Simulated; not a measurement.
Run report: LaI, single-point calculation

- system: LaI (4 atoms in the cell)
- method: DFT PBE, scalar-relativistic, plane waves, PAW, no spin polarisation

The structure derives from an entry of the Crystallography Open Database. Figures and captions count atoms from 1; the log counts them from 0 in places.

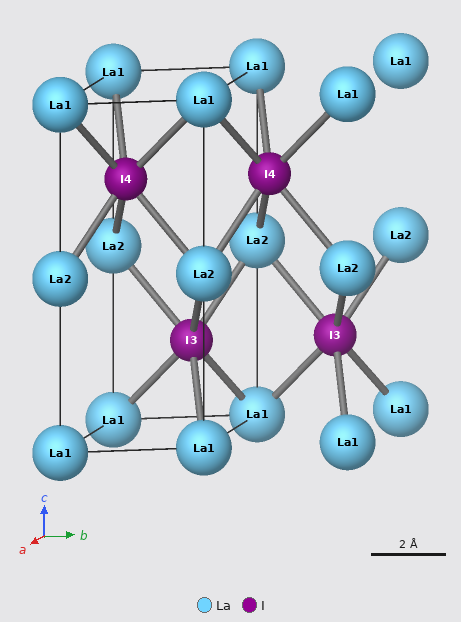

The structure as given in the input (ball-and-stick view of the cell of the calculation, repeated 1 × 2 × 1, seen slightly off an axis; atoms are numbered from 1 in the order of the input). An atom can appear more than once, as a periodic image.

Key numbers

- outcome: converged
- space group (tolerance 0.01 Å): P6₃/mmc (194)
- electrons treated: 56
- free energy: −27530.3418 eV
- Fermi energy: 12.128 eV
- gap on the k-point mesh: none (metallic)
- pressure: 0.58 GPa
- largest force (length of the vector): under 0.001 eV/Å
- hardware: 8 threads of Arm Neoverse V1, 24 GiB of memory available, shared host
- wall time: 1.3 s (CPU time 7.3 s)
- peak memory: 0.59 GiB

The input
```yaml
crystal:
  lattice:
    - [3.94225555, 0.0, 0.0]
    - [-1.97112778, 3.41409346, 0.0]
    - [0.0, 0.0, 9.74426686]
  atoms:
    - { symbol: La, position: [0.0, 0.0, 0.0] }
    - { symbol: La, position: [0.0, 0.0, 0.5] }
    - { symbol: I, position: [0.3333333333, 0.6666666667, 0.25] }
    - { symbol: I, position: [0.6666666667, 0.3333333333, 0.75] }
basis:
  ecutwfc: 420
kpoints:
  mp_grid: { grid: [6, 6, 2] }
hamiltonian:
  xc: pbe
scf:
  occupations: { method: gaussian, width: 0.1 }
output:
  forces: true
  stress: true
  eigenvalues: true
```

Command:
```bash
dft run input.yaml --threads 8 --pin off --max-ram 14336MiB --backend cpu --events-out ev --progress --plain --runs-dir out
```

What the program printed
```
Engine: dft, aarch64-unknown-linux-gnu
Pseudopotentials: kind: paw
Pseudopotential: La, paw, valence charge 11, recommended cutoff 420 eV (normal), La.paw
Pseudopotential: I, paw, valence charge 17, recommended cutoff 420 eV (normal), I.paw
Functional definition: PBE
  parameter kappa = 0.804
  parameter beta = 0.06672455060314922
  exchange = pbe_x(kappa = kappa, mu = beta*pi^2/3)
  correlation = pbe_c(beta = beta)
Crystal: 4 atoms, lattice volume = 131.150 Å³
Basis set: ecut = 420 eV, 2589 PW (Γ), exchange–correlation on 54×54×144 points (8 copies of the dense FFT grid, shifted against one another)
Bands: 34, of which v1, the nominal top of the filled ones, is band 28 counted from 1 (27 counted from 0)
Symmetry: 24 space group operations
Space group: P63/mmc (ITA 194), of the structure as read, at distance tolerance 5.1e-5 Å
k-points: 14 of 72
Non-local potential: La, projectors of the file, l = 0: 3, l = 1: 2, l = 2: 2, l = 3: 3
Non-local potential: I, projectors of the file, l = 0: 2, l = 1: 2, l = 2: 2, l = 3: 2
PAW form: soft (Blöchl's): semilocal exchange-correlation on the pseudo side does not see the compensation charge
PAW one-centre angular grid: La, 590 points (default); XC on 64 Gauss nodes
PAW one-centre angular grid: I, 590 points (default); XC on 64 Gauss nodes
Initial density: superposition of atomic densities (neutral atoms: chi_scale 0, normalization atom), corrected by the library's trained network
Initial wavefunctions: pseudopotential atomic-orbital guess
Functional: x = pbe(κ = 0.804, μ = 0.2195149727645171), c = pbe(β = 0.06672455060314922)
SCF iter   1: F=—  HF=-27530.344405 eV  |F-HF|=—  |Δ(HF+E_count)|=         —  Δρ=2.42e-3  dr2=1.04e-2  ethr=1.77e-3  ⟨swp⟩=8.6  Hψ=2233  notcnv=0
preconditioner: auto → Kerker (q_TF=auto, 2.368 Å⁻¹)  [metal: Δε(μ)=0.067 eV  Ē_g=11.161 eV  σ=0.100 eV  W_gap=0.34  n_scr=36 (ndim 8)  ℏωp=18.3 eV  f_vac=0.000  D(μ)=3.44/eV (n_scr^D=24)]
SCF iter   2: F=—  HF=-27530.341494 eV  |F-HF|=—  |Δ(HF+E_count)|=   2.91e-3  Δρ=1.37e-3  dr2=3.07e-3  ethr=1.86e-5  ⟨swp⟩=3.5  Hψ=1170  notcnv=0  defer=1
SCF iter   3: F=—  HF=-27530.341809 eV  |F-HF|=—  |Δ(HF+E_count)|=   3.15e-4  Δρ=4.03e-4  dr2=2.97e-4  ethr=5.48e-6  ⟨swp⟩=2.2  Hψ=629  notcnv=0  defer=1
SCF iter   4: F=—  HF=-27530.341813 eV  |F-HF|=—  |Δ(HF+E_count)|=   4.17e-6  Δρ=1.35e-4  dr2=4.19e-5  ethr=5.30e-7  ⟨swp⟩=3.0  Hψ=922  notcnv=0  defer=1
SCF iter   5: F=—  HF=-27530.341799 eV  |F-HF|=—  |Δ(HF+E_count)|=   1.38e-5  Δρ=4.69e-5  dr2=5.81e-6  ethr=7.48e-8  ⟨swp⟩=2.0  Hψ=539  notcnv=0  defer=1
SCF iter   6: F=—  HF=-27530.341799 eV  |F-HF|=—  |Δ(HF+E_count)|=   4.59e-7  Δρ=8.78e-6  dr2=1.38e-7  ethr=1.04e-8  ⟨swp⟩=2.9  Hψ=899  notcnv=0  defer=1
SCF iter   7: F=-27530.341799 eV  HF=-27530.341799 eV  |F-HF|=4.47e-9  |Δ(HF+E_count)|=   4.46e-8  Δρ=2.61e-6  dr2=8.07e-9  ethr=1.79e-10  ⟨swp⟩=17.8  Hψ=2678  notcnv=0
the search or the solves at the SCF's close seem to have found levels that the self-consistency loop had missed (the run counts 1). By its estimate they hold under 1e-12 electrons; where the run keeps them, the occupations were computed again with them
SCF 1 converged in 7 iterations: F = -27530.341799 eV  dr2 = 8.07e-9
  greatest PAW one-centre occupation: 0.999 electrons in one spin orbital (limit 2), on the I atom at site 3 (counted from 0), in its partial waves of l = 2
SCF converged after 7 iterations
Free energy (F): -27530.341799 eV
Harris-Foulkes:  -27530.341799 eV  (|F-HF|=4.47e-9)
Internal energy: -27530.324639 eV  (E = F + TS)
E sigma→0 (E₀):  -27530.333219 eV
Entropy (-TS):   -0.017160 eV (-4.290 meV/atom)
Fermi energy:    12.127868 eV
--- Per-component energies (eV) ---
  E_band       = -719.841080
  E_kinetic    = 765.375413
  E_local      = -4263.551942  (includes V_loc(G=0)·N_el)
  E_nonlocal   = 10.168229
  E_hartree    = 2142.447602
  E_xc         = -536.045630
  E_vxc        = -554.385213  (∫ρ·V_xc dr)
  E_paw        = -20466.754062  (= ΣΔE_a)
  E_vpaw       = -962.341881  (= ΣTr[D̂ρ^β])
  E_aug_tail   = -0.000039  (compensation charges beyond the density's cutoff)
  E_ewald      = -5181.964209
  E_smearing   = -0.017160  (= −TS)
  E_closure    = -0.000000  (closes the sum)
  Σ components = -27530.341799   (vs F -27530.341799, Δ=0.00e0)
--- Forces (eV/Å), atoms counted from 1 ---
  atom   1  La    -0.00000000     0.00000000     0.00000000
  atom   2  La    -0.00000000    -0.00000000     0.00000000
  atom   3  I      0.00000000     0.00000000     0.00000000
  atom   4  I     -0.00000000    -0.00000000    -0.00000000
  max |Σ_I F_I| component: 2.31e-18 eV/Å
--- Stress (GPa, compression-positive) ---
        0.962664      -0.000000       0.000000
       -0.000000       0.962664       0.000000
        0.000000       0.000000      -0.177575
  P = ⅓ Tr σ = 0.5826 GPa (5.826 kbar)
--- Band table (eV; the first three rows and the last of 14) ---
  k-point 0: bands = ["-34.8895", "-34.8895", "-34.8849", "-34.8849", "-34.8849", "-34.8849", "-34.8503", "-34.8503", "-34.8503", "-34.8503", "-21.2428", "-21.2379", "-5.7321", "-5.1898", "-4.5669", "-4.5669", "-4.5569", "-4.5569", "-3.0524", "-2.1203", "5.8788", "7.4393", "8.6310", "8.6310", "9.0412", "9.0412", "10.1720", "12.0094", "12.8208", "12.8995", "12.8995", "13.1314", "13.1673", "13.3215"]
  k-point 1: bands = ["-34.8895", "-34.8895", "-34.8849", "-34.8849", "-34.8849", "-34.8849", "-34.8503", "-34.8503", "-34.8503", "-34.8503", "-21.2403", "-21.2403", "-5.4980", "-5.4980", "-4.5619", "-4.5619", "-4.5619", "-4.5619", "-2.5588", "-2.5588", "6.5547", "6.5547", "8.8208", "8.8208", "8.8208", "8.8208", "11.0387", "11.0387", "13.0695", "13.0695", "13.1519", "13.1519", "13.1519", "13.1519"]
  k-point 2: bands = ["-34.8893", "-34.8893", "-34.8851", "-34.8851", "-34.8850", "-34.8849", "-34.8503", "-34.8503", "-34.8498", "-34.8498", "-21.2241", "-21.2195", "-5.6113", "-5.1480", "-4.8420", "-4.7567", "-4.6115", "-4.5992", "-2.7905", "-2.1685", "6.2499", "7.1952", "7.7989", "7.9154", "8.4453", "8.8091", "10.7036", "12.1367", "12.5115", "12.5301", "13.0211", "13.1294", "13.2558", "13.3175"]
  k-point 13: bands = ["-34.8885", "-34.8885", "-34.8854", "-34.8854", "-34.8853", "-34.8853", "-34.8492", "-34.8492", "-34.8491", "-34.8491", "-21.1561", "-21.1561", "-5.1828", "-5.1828", "-5.0934", "-5.0934", "-5.0560", "-5.0560", "-2.1666", "-2.1666", "6.3073", "6.3073", "6.6581", "6.6581", "7.1965", "7.1965", "12.1887", "12.1887", "12.9098", "12.9098", "12.9281", "12.9281", "13.1993", "13.1993"]
```
